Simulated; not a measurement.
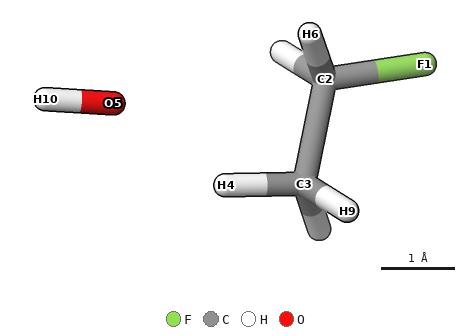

**Figure 1.** The starting structure (stick view, seen at a tilt; atoms are numbered from 1 in the order of the input). Bond lengths as drawn: C–C 1.49 Å, C–F 1.42 Å, C–H 1.09 to 1.11 Å and H–O 0.96 Å.

# C2H6FO (charge −1): nudged elastic band

System: C2H6FO, charge −1.
Method: RKS CAM-B3LYP-D4/def2-SVPD.

Figures and captions count atoms from 1; the log counts them from 0 in places.

## Input file
```yaml
crystal:
  periodic: [false, false, false]
  atoms:
    - {symbol: F, position_ang: [-1.122914, -2.050713, -0.345517]}
    - {symbol: C, position_ang: [-0.300187, -0.970090, 0.076270]}
    - {symbol: C, position_ang: [-0.572667, 0.273831, -0.703958]}
    - {symbol: H, position_ang: [0.124857, 1.024887, -0.280089]}
    - {symbol: O, position_ang: [1.489944, 1.254559, 1.044677]}
    - {symbol: H, position_ang: [-0.489679, -0.817669, 1.139365]}
    - {symbol: H, position_ang: [0.735789, -1.289824, -0.041353]}
    - {symbol: H, position_ang: [-0.373913, 0.123903, -1.770411]}
    - {symbol: H, position_ang: [-1.610583, 0.600126, -0.579216]}
    - {symbol: H, position_ang: [2.119253, 1.850989, 1.460131]}
basis:
  gaussian: {orbitals: def2-SVPD}
total_charge: -1
hamiltonian: {xc: {name: CAM-B3LYP}, dispersion: d4}
neb:
  images: 7
  climbing: false
  max_iterations: 40
  initial_path: idpp
  spring: 10.0
  final_atoms:
    - {symbol: F, position_ang: [-1.211657, -2.262699, -0.537582]}
    - {symbol: C, position_ang: [-0.327557, -1.050354, -0.013149]}
    - {symbol: C, position_ang: [-0.538400, 0.226148, -0.595862]}
    - {symbol: H, position_ang: [0.646086, 1.346116, 0.262595]}
    - {symbol: O, position_ang: [1.312530, 1.962147, 0.745446]}
    - {symbol: H, position_ang: [-0.587699, -1.120038, 1.046188]}
    - {symbol: H, position_ang: [0.656284, -1.486067, -0.205852]}
    - {symbol: H, position_ang: [-0.237249, 0.333932, -1.640245]}
    - {symbol: H, position_ang: [-1.495606, 0.703615, -0.374795]}
    - {symbol: H, position_ang: [1.783167, 1.347198, 1.313155]}
```

Hardware: 4 threads of Arm Neoverse N1, 23 GiB of memory available, shared host.

Launch command:
```bash
dft run in.yaml --threads 4 --pin off --events-out ev --progress --plain --max-ram 9574MiB
```

## Output
```
Functional definition: CAM-B3LYP
  name "CAM-B3LYP"
  cite "Yanai, Tew & Handy, Chem. Phys. Lett. 393, 51 (2004) doi:10.1016/j.cplett.2004.06.011"
  cite "Iikura, Tsuneda, Yanai & Hirao, J. Chem. Phys. 115, 3540 (2001) doi:10.1063/1.1383587"
  cite "Becke, Phys. Rev. A 38, 3098 (1988) doi:10.1103/PhysRevA.38.3098"
  cite "Lee, Yang & Parr, Phys. Rev. B 37, 785 (1988) doi:10.1103/PhysRevB.37.785"
  cite "Vosko, Wilk & Nusair, Can. J. Phys. 58, 1200 (1980) doi:10.1139/p80-159"
  parameter alpha = 0.19
  parameter beta = 0.46
  parameter omega = 0.33/bohr
  parameter ac = 0.81
  # Exact exchange under (alpha + beta erf(omega r))/r, Becke's under what is left of 1/r.
  exchange = (1 - alpha - beta)*b88_x + beta*b88_x_sr(omega) + alpha*exact_x + beta*exact_x_lr(omega)
  correlation = (1 - ac)*vwn5_c + ac*lyp_c
1092 factors; their error is unknown
519 factors; integrals over basis functions are off by at most 4.2e-7 eV
mean field evaluation 1: about -6923.9479 eV, gradient 4.7e1 eV
mean field evaluation 2: about -6912.1281 eV, gradient 9.1e1 eV
mean field evaluation 4: about -6928.5071 eV, gradient 3.8e0 eV
mean field evaluation 8: about -6928.5329 eV, gradient 4.0e-2 eV
mean field evaluation 16: about -6928.5241 eV, gradient 3.5e-5 eV
mean field -6928.52408733 eV, -254.6185638870 hartree, gradient 3.5e-5 eV, S^2 0.000000; 0 other end points of the search recorded, 0 dependent functions left out
the calculation of the forces begins
reference -6928.52422491 eV, -254.6185689431 hartree; 18, 18 occupied and 116, 116 virtual orbitals, 1092 factors
1092 factors; their error is unknown
519 factors; integrals over basis functions are off by at most 4.9e-7 eV
mean field evaluation 32: about -6928.3201 eV, gradient 1.9e-4 eV
mean field -6928.32011357 eV, -254.6110679897 hartree, gradient 4.6e-5 eV, S^2 0.000000; 0 other end points of the search recorded, 0 dependent functions left out
[... from here on the field's lines of each further geometry are left out, up to the last ...]
WARN: NEB end point (image 0): max|allowed force component| = 1.850e-1 eV/Å (the criterion of neb.relax_end_points is 1.000e-2). That is over neb.f_tol: it is no minimum, so the barrier can be far off. Relax it first
WARN: NEB end point (image 8): max|allowed force component| = 1.974e-1 eV/Å (the criterion of neb.relax_end_points is 1.000e-2). That is over neb.f_tol: it is no minimum, so the barrier can be far off. Relax it first
NEB iter   1: max|band force component| = 2.950e0 eV/Å  barrier→ = 0.8575 eV  barrier← = 0.6530 eV  Δτ_max = 0.2000 Å  (261 SCF iters)
NEB iter   2: max|band force component| = 1.159e0 eV/Å  barrier→ = 0.3608 eV  barrier← = 0.1564 eV  Δτ_max = 0.2000 Å  (265 SCF iters)
NEB iter   3: max|band force component| = 1.232e0 eV/Å  barrier→ = 0.3403 eV  barrier← = 0.1359 eV  Δτ_max = 0.1013 Å  (257 SCF iters)
NEB iter   4: max|band force component| = 6.368e-1 eV/Å  barrier→ = 0.3326 eV  barrier← = 0.1282 eV  Δτ_max = 0.0997 Å  (235 SCF iters)
NEB iter   5: max|band force component| = 3.452e-1 eV/Å  barrier→ = 0.2928 eV  barrier← = 0.0884 eV  Δτ_max = 0.0992 Å  (232 SCF iters)
NEB iter   6: max|band force component| = 3.168e-1 eV/Å  barrier→ = 0.3115 eV  barrier← = 0.1071 eV  Δτ_max = 0.0984 Å  (230 SCF iters)
NEB iter   7: max|band force component| = 4.665e-1 eV/Å  barrier→ = 0.2949 eV  barrier← = 0.0905 eV  Δτ_max = 0.0500 Å  (235 SCF iters)
NEB iter   8: max|band force component| = 2.022e-1 eV/Å  barrier→ = 0.2812 eV  barrier← = 0.0768 eV  Δτ_max = 0.1009 Å  (231 SCF iters)
NEB iter   9: max|band force component| = 4.766e-1 eV/Å  barrier→ = 0.2861 eV  barrier← = 0.0816 eV  Δτ_max = 0.0410 Å  (232 SCF iters)
NEB iter  10: max|band force component| = 1.305e-1 eV/Å  barrier→ = 0.2834 eV  barrier← = 0.0790 eV  Δτ_max = 0.0391 Å  (237 SCF iters)
NEB iter  11: max|band force component| = 1.010e-1 eV/Å  barrier→ = 0.2826 eV  barrier← = 0.0782 eV  Δτ_max = 0.0505 Å  (232 SCF iters)
NEB iter  12: max|band force component| = 2.189e-1 eV/Å  barrier→ = 0.2744 eV  barrier← = 0.0700 eV  Δτ_max = 0.0251 Å  (233 SCF iters)
NEB iter  13: max|band force component| = 1.178e-1 eV/Å  barrier→ = 0.2626 eV  barrier← = 0.0582 eV  Δτ_max = 0.0251 Å  (237 SCF iters)
NEB iter  14: max|band force component| = 1.247e-1 eV/Å  barrier→ = 0.2551 eV  barrier← = 0.0507 eV  Δτ_max = 0.0125 Å  (234 SCF iters)
NEB iter  15: max|band force component| = 1.022e-1 eV/Å  barrier→ = 0.2511 eV  barrier← = 0.0467 eV  Δτ_max = 0.0125 Å  (240 SCF iters)
NEB iter  16: max|band force component| = 8.615e-2 eV/Å  barrier→ = 0.2503 eV  barrier← = 0.0459 eV  Δτ_max = 0.0250 Å  (231 SCF iters)
NEB iter  17: max|band force component| = 1.335e-1 eV/Å  barrier→ = 0.2400 eV  barrier← = 0.0356 eV  Δτ_max = 0.0125 Å  (233 SCF iters)
the calculation of the forces begins
reference -6928.15844362 eV, -254.6051267286 hartree; 18, 18 occupied and 116, 116 virtual orbitals, 1092 factors
these checks for a lower state are left out or cut short: stability, starts, cluster_reference, orbital_swaps, neighbouring_geometries, increment
1092 factors; their error is unknown
519 factors; integrals over basis functions are off by at most 5.8e-7 eV
mean field -6928.24914315 eV, -254.6084598748 hartree, gradient 2.5e-6 eV, S^2 0.000000; 0 other end points of the search recorded, 0 dependent functions left out
the calculation of the forces begins
reference -6928.24927872 eV, -254.6084648571 hartree; 18, 18 occupied and 116, 116 virtual orbitals, 1092 factors
NEB iter  18: max|band force component| = 4.466e-2 eV/Å  barrier→ = 0.2368 eV  barrier← = 0.0324 eV  highest movable image's point: of a kind that is not told: the force calls were inconclusive, a negative curvature could not be distinguished from the path's own, the only one lies far off the path, or fixed occupations may fill a level only in part  Δτ_max = 0.0000 Å  (914 SCF iters)
```

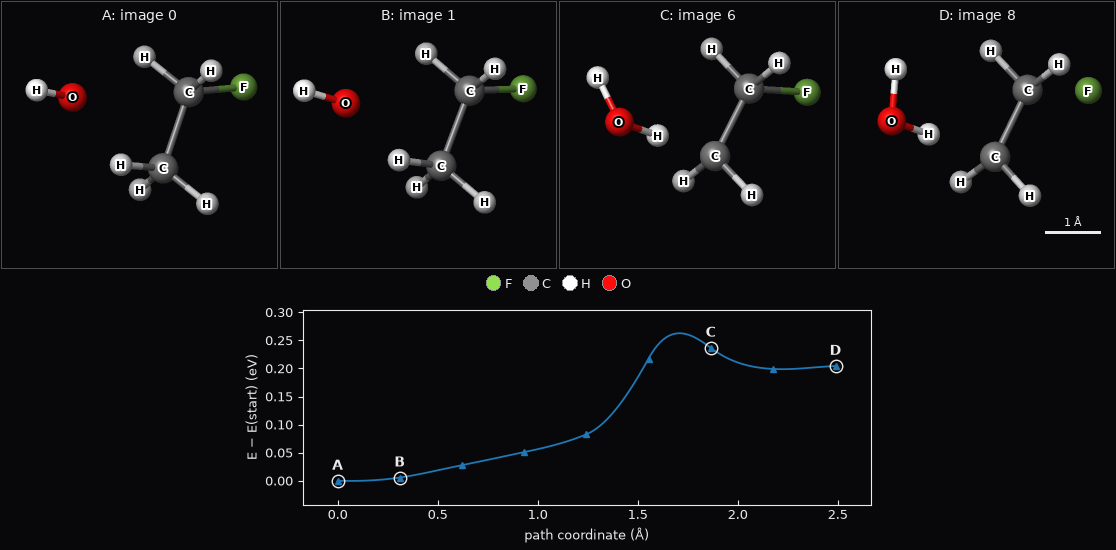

**Figure 2.** Images of the last band (counted from 0; ball-and-stick, seen at a tilt) above the energy along the path; the line is a cubic interpolation that uses the forces. The highest image is number 6, 0.237 eV above the start and 0.032 eV above the end; the end lies 0.204 eV above the start. The path is 2.49 Å long. The band converged in 18 iterations. The end points carry forces over 0.1 eV/Å, so they aren't fully relaxed minima and the barriers are approximate.

```
Total energy: -6928.39786128 eV, -254.6139251655 hartree
Atom 0 at    -0.968228    -2.329083    -0.178017 Å, force    -0.010355    -0.118736     0.035381 eV/Å
Atom 1 at    -0.230995    -1.052156     0.207595 Å, force     0.006595    -0.003385    -0.001155 eV/Å
Atom 2 at    -0.511283     0.117296    -0.586673 Å, force    -0.038548    -0.032448    -0.037251 eV/Å
Atom 3 at     0.379735     1.306487     0.068679 Å, force     0.141841     0.210410     0.117752 eV/Å
Atom 4 at     0.970353     2.106887     0.509886 Å, force    -0.017587     0.010033    -0.008333 eV/Å
Atom 5 at    -0.526182    -0.954743     1.262643 Å, force    -0.024432    -0.002456    -0.021643 eV/Å
Atom 6 at     0.813115    -1.395082     0.143643 Å, force    -0.020848    -0.017433    -0.026852 eV/Å
Atom 7 at    -0.194905     0.032231    -1.636371 Å, force    -0.011896    -0.022585    -0.033155 eV/Å
Atom 8 at    -1.546548     0.478232    -0.498566 Å, force    -0.021752    -0.007859    -0.014323 eV/Å
Atom 9 at     1.814839     1.689929     0.707079 Å, force    -0.003018    -0.015540    -0.010422 eV/Å
Dipole moment:     0.217142    -0.459981     0.142467 e Å
```

## The last band as extended XYZ (Å, eV, eV/Å)
```
10
Properties=species:S:1:pos:R:3:forces:R:3 image=0 energy=-6928.63451
F    -1.1229   -2.0507   -0.3455   -0.0730  -0.0883  -0.0405
C    -0.3002   -0.9701    0.0763    0.0161   0.0842  -0.0171
C    -0.5727    0.2738   -0.7040    0.0075   0.0077   0.0047
H     0.1249    1.0249   -0.2801    0.0611   0.0589   0.0398
O     1.4899    1.2546    1.0447   -0.0149   0.0004  -0.0154
H    -0.4897   -0.8177    1.1394   -0.0448   0.0041   0.1746
H     0.7358   -1.2898   -0.0414    0.1619  -0.0755  -0.0244
H    -0.3739    0.1239   -1.7704    0.0447  -0.0390  -0.1850
H    -1.6106    0.6001   -0.5792   -0.1846   0.0494   0.0358
H     2.1193    1.8510    1.4601    0.0259  -0.0020   0.0276
10
Properties=species:S:1:pos:R:3:forces:R:3 image=1 energy=-6928.62874
F    -1.1055   -2.0975   -0.3953    0.0028   0.0021   0.0092
C    -0.3126   -1.0163    0.0925    0.0029   0.0047   0.0011
C    -0.5675    0.2463   -0.6680   -0.0045   0.0009  -0.0057
H     0.1227    1.0002   -0.2215   -0.0060   0.0044  -0.0110
O     1.4418    1.4624    1.0038    0.0189  -0.0377  -0.0069
H    -0.5588   -0.9055    1.1550    0.0067   0.0101   0.0014
H     0.7336   -1.3315    0.0075    0.0030   0.0080  -0.0018
H    -0.3364    0.1120   -1.7355   -0.0082  -0.0042  -0.0053
H    -1.6150    0.5665   -0.5630   -0.0053  -0.0022  -0.0029
H     2.1976    1.9635    1.3245   -0.0103   0.0138   0.0218
10
Properties=species:S:1:pos:R:3:forces:R:3 image=2 energy=-6928.60662
F    -1.0835   -2.1338   -0.3921   -0.0008  -0.0014   0.0058
C    -0.3081   -1.0490    0.1123    0.0022   0.0053   0.0001
C    -0.5506    0.2184   -0.6422   -0.0066  -0.0019  -0.0055
H     0.1364    0.9745   -0.1804   -0.0058   0.0000  -0.0179
O     1.3130    1.7068    0.9953    0.0189  -0.0493   0.0090
H    -0.5741   -0.9464    1.1715    0.0024   0.0084   0.0000
H     0.7408   -1.3630    0.0435    0.0000   0.0073  -0.0011
H    -0.3027    0.0921   -1.7071   -0.0116  -0.0070  -0.0073
H    -1.5990    0.5390   -0.5502   -0.0072  -0.0024  -0.0042
H     2.2278    1.9615    1.1492    0.0086   0.0410   0.0211
10
Properties=species:S:1:pos:R:3:forces:R:3 image=3 energy=-6928.58342
F    -1.0547   -2.1601   -0.3549    0.0018   0.0019   0.0042
C    -0.2925   -1.0642    0.1450   -0.0012  -0.0019  -0.0006
C    -0.5272    0.1974   -0.6184   -0.0080   0.0015  -0.0052
H     0.1449    0.9735   -0.1419   -0.0093  -0.0099  -0.0197
O     1.2129    1.9466    0.9001    0.0158  -0.0340   0.0241
H    -0.5721   -0.9553    1.2008   -0.0020   0.0057  -0.0017
H     0.7581   -1.3794    0.0907   -0.0020   0.0067   0.0003
H    -0.2564    0.0713   -1.6778   -0.0131  -0.0101  -0.0086
H    -1.5793    0.5112   -0.5472   -0.0085  -0.0053  -0.0071
H     2.1662    1.8591    1.0035    0.0266   0.0454   0.0143
10
Properties=species:S:1:pos:R:3:forces:R:3 image=4 energy=-6928.55174
F    -1.0234   -2.1782   -0.3075    0.0036   0.0229  -0.0049
C    -0.2674   -1.0701    0.1817   -0.0018  -0.0052   0.0025
C    -0.4975    0.1868   -0.5866   -0.0177  -0.0029  -0.0137
H     0.1584    0.9976   -0.1050   -0.0575  -0.0591  -0.0547
O     1.1409    2.1105    0.7402    0.0441   0.0044   0.0567
H    -0.5536   -0.9581    1.2361    0.0010   0.0071   0.0012
H     0.7830   -1.3901    0.1328    0.0006   0.0126   0.0056
H    -0.2083    0.0644   -1.6415   -0.0227  -0.0206  -0.0118
H    -1.5519    0.4964   -0.5305   -0.0204  -0.0194  -0.0133
H     2.0197    1.7407    0.8801    0.0709   0.0601   0.0324
10
Properties=species:S:1:pos:R:3:forces:R:3 image=5 energy=-6928.41695
F    -0.9950   -2.2287   -0.2438    0.0106   0.1996  -0.0706
C    -0.2468   -1.0661    0.2040    0.0142  -0.0306   0.0378
C    -0.4665    0.1855   -0.5597    0.0963   0.1366   0.0704
H     0.2468    1.1019   -0.0284   -0.3834  -0.4959  -0.2984
O     1.0329    2.1218    0.5832    0.0846   0.0855   0.0917
H    -0.5411   -0.9575    1.2566    0.0366   0.0154   0.0318
H     0.7992   -1.4006    0.1504    0.0230   0.0229   0.0411
H    -0.1755    0.0643   -1.6175   -0.0052   0.0166   0.0543
H    -1.5213    0.5039   -0.5087    0.0279  -0.0092   0.0032
H     1.8671    1.6754    0.7637    0.0952   0.0589   0.0389
10
Properties=species:S:1:pos:R:3:forces:R:3 image=6 energy=-6928.39773
F    -0.9682   -2.3291   -0.1780   -0.0104  -0.1187   0.0354
C    -0.2310   -1.0522    0.2076    0.0066  -0.0034  -0.0012
C    -0.5113    0.1173   -0.5867   -0.0385  -0.0324  -0.0373
H     0.3797    1.3065    0.0687    0.1418   0.2104   0.1178
O     0.9704    2.1069    0.5099   -0.0176   0.0100  -0.0083
H    -0.5262   -0.9547    1.2626   -0.0244  -0.0025  -0.0216
H     0.8131   -1.3951    0.1436   -0.0208  -0.0174  -0.0269
H    -0.1949    0.0322   -1.6364   -0.0119  -0.0226  -0.0332
H    -1.5465    0.4782   -0.4986   -0.0218  -0.0079  -0.0143
H     1.8148    1.6899    0.7071   -0.0030  -0.0155  -0.0104
10
Properties=species:S:1:pos:R:3:forces:R:3 image=7 energy=-6928.43541
F    -0.9484   -2.4816   -0.0632    0.0036  -0.0190   0.0081
C    -0.2100   -1.0283    0.2099    0.0108  -0.0376   0.0186
C    -0.5722    0.0485   -0.6255   -0.0150   0.0029  -0.0041
H     0.4403    1.4575    0.0590    0.0173   0.0133   0.0129
O     1.0313    2.1996    0.4342    0.0317  -0.0099   0.0088
H    -0.5085   -0.9473    1.2612   -0.0122   0.0107  -0.0070
H     0.8141   -1.4041    0.1000   -0.0026   0.0017  -0.0158
H    -0.2437   -0.0069   -1.6708   -0.0036   0.0048  -0.0023
H    -1.5845    0.4504   -0.4943   -0.0012   0.0102  -0.0095
H     1.7815    1.7121    0.7894   -0.0290   0.0229  -0.0097
10
Properties=species:S:1:pos:R:3:forces:R:3 image=8 energy=-6928.43009
F    -0.9442   -2.4465   -0.0147   -0.0564  -0.0901  -0.0235
C    -0.2011   -1.0603    0.2148    0.0457   0.0463   0.0282
C    -0.5714    0.0358   -0.6068    0.0607   0.1156   0.0178
H     0.4865    1.4352   -0.0442   -0.0228   0.0503  -0.0387
O     1.0835    2.2088    0.2751   -0.0618  -0.0257  -0.0498
H    -0.4331   -0.9376    1.2758   -0.0662  -0.0094   0.1686
H     0.8240   -1.4131    0.0747    0.1510  -0.0920  -0.0389
H    -0.3030   -0.0422   -1.6627    0.0622  -0.0396  -0.1974
H    -1.5745    0.4381   -0.4487   -0.1954   0.0587   0.0498
H     1.6332    1.7818    0.9365    0.0830  -0.0142   0.0838
```

## Summary

```csv
quantity,value
outcome,converged
"highest image above the start",0.237 eV
"highest image above the end",0.032 eV
wall time,6.4 min (CPU time 24 min)
peak memory,0.56 GiB
```
